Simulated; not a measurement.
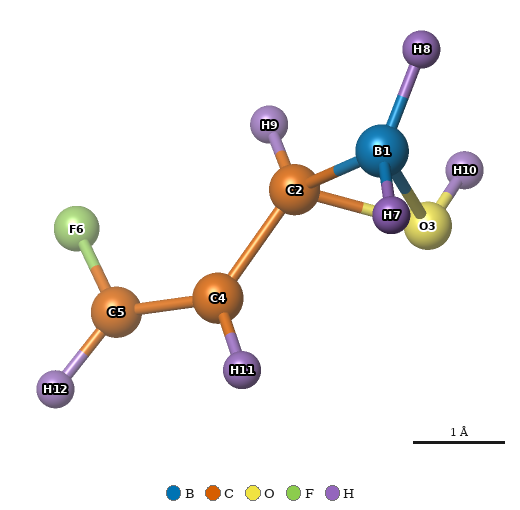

Fig. 1: The structure (ball-and-stick view, seen at an oblique angle; atoms are numbered from 1 in the order of the input).

# Single-point calculation of C3H6BFO (charge −2)

System: C3H6BFO, charge −2.
Method: UKS BLYP/cc-pVTZ-DK.

Some settings of this run were made unusual or wrong on purpose. The geometry comes from this level: PBE0-D4/def2-TZVP. Figures and captions count atoms from 1; the log counts them from 0 in places.

## The input
```yaml
crystal:
  periodic: [false, false, false]
  atoms:
    - {symbol: B, position_ang: [0.116727, -1.730461, 0.412626]}
    - {symbol: C, position_ang: [0.121113, -0.170753, 0.399332]}
    - {symbol: O, position_ang: [1.421971, -0.838283, -0.046322]}
    - {symbol: C, position_ang: [-0.428891, 0.635814, -0.688556]}
    - {symbol: C, position_ang: [-0.856270, 1.881123, -0.557255]}
    - {symbol: F, position_ang: [-0.767271, 2.551770, 0.597495]}
    - {symbol: H, position_ang: [-0.315371, -2.317260, -0.534612]}
    - {symbol: H, position_ang: [0.325510, -2.295671, 1.447754]}
    - {symbol: H, position_ang: [0.293824, 0.380728, 1.318718]}
    - {symbol: H, position_ang: [2.053960, -0.786410, 0.679048]}
    - {symbol: H, position_ang: [-0.558555, 0.168228, -1.657963]}
    - {symbol: H, position_ang: [-1.329747, 2.466074, -1.336263]}
basis:
  gaussian: {orbitals: cc-pVTZ-DK}
total_charge: -2
magnetization: {spin_polarized: true, initial_magnetization: 0}
hamiltonian: {xc: {name: BLYP}}
scf: {lower_state_search: off}
output: {forces: true}
```

Run as:
```bash
dft run in.yaml --threads 4 --pin off --events-out ev --progress --plain --max-ram 10444MiB
```

## Output
```
Functional definition: BLYP
  name "BLYP"
  cite "Becke, Phys. Rev. A 38, 3098 (1988) doi:10.1103/PhysRevA.38.3098"
  cite "Lee, Yang & Parr, Phys. Rev. B 37, 785 (1988) doi:10.1103/PhysRevB.37.785"
  parameter beta = 0.0042
  parameter a = 0.04918
  parameter b = 0.132
  parameter c = 0.2533
  parameter d = 0.349
  exchange = b88_x(beta = beta)
  correlation = lyp_c(a = a, b = b, c = c, d = d)
these checks for a lower state are left out or cut short: stability, starts, cluster_reference, orbital_swaps, neighbouring_geometries, increment
1381 factors; their error is unknown
mean field evaluation 1: about -8627.2677 eV, gradient 6.1e1 eV
mean field evaluation 2: about -8462.3231 eV, gradient 1.6e2 eV
mean field evaluation 4: about -8630.0444 eV, gradient 4.6e1 eV
mean field evaluation 8: about -8645.0754 eV, gradient 7.2e0 eV
mean field evaluation 16: about -8645.6963 eV, gradient 2.4e-1 eV
mean field evaluation 32: about -8645.6464 eV, gradient 6.6e-3 eV
mean field -8645.64644573 eV, -317.7216466508 hartree, gradient 9.4e-6 eV, S^2 0.000000; 0 other end points of the search recorded, 0 dependent functions left out
the calculation of the forces begins
reference -8645.64682491 eV, -317.7216605857 hartree; 24, 24 occupied and 240, 240 virtual orbitals, 1381 factors
Total energy: -8645.64682491 eV, -317.7216605857 hartree
Relativity: scalar
Atom 0 at     0.116727    -1.730461     0.412626 Å, force    -0.332165     0.368985     0.133316 eV/Å
Atom 1 at     0.121113    -0.170753     0.399332 Å, force    -2.798368     0.292770    -0.888261 eV/Å
Atom 2 at     1.421971    -0.838283    -0.046322 Å, force     0.819876    -0.872815    -2.700926 eV/Å
Atom 3 at    -0.428891     0.635814    -0.688556 Å, force     0.752488    -2.320179     1.172301 eV/Å
Atom 4 at    -0.856270     1.881123    -0.557255 Å, force    -1.523790     0.924013    -2.159616 eV/Å
Atom 5 at    -0.767271     2.551770     0.597495 Å, force     0.222096     1.591231     2.640771 eV/Å
Atom 6 at    -0.315371    -2.317260    -0.534612 Å, force    -0.245421    -0.304533    -0.320079 eV/Å
Atom 7 at     0.325510    -2.295671     1.447754 Å, force    -0.191999    -0.386601     0.343232 eV/Å
Atom 8 at     0.293824     0.380728     1.318718 Å, force     0.461134     0.154967     0.350440 eV/Å
Atom 9 at     2.053960    -0.786410     0.679048 Å, force     3.271229     0.121882     2.746507 eV/Å
Atom 10 at    -0.558555     0.168228    -1.657963 Å, force    -0.539231    -0.248435    -0.632673 eV/Å
Atom 11 at    -1.329747     2.466074    -1.336263 Å, force     0.104150     0.678715    -0.685014 eV/Å
Dipole moment:    -0.541419     1.031893     0.015087 e Å
Checks for a lower state left out: stability, starts, cluster_reference, orbital_swaps, neighbouring_geometries, increment
```

## What the run reported

| quantity | value |
| --- | --- |
| outcome | converged |
| total energy | −8645.6468 eV |
| largest force (length of the vector) | 4.273 eV/Å |
| hardware | 4 threads of Arm Neoverse V2, 23 GiB of memory available, shared host |
| wall time | 3.5 s (CPU time 12 s) |
| peak memory | 0.5 GiB |

## Diagnosis

A setting was made wrong on purpose: charge. The run converged all the same; its numbers are those of the faulty input and shouldn't be used.
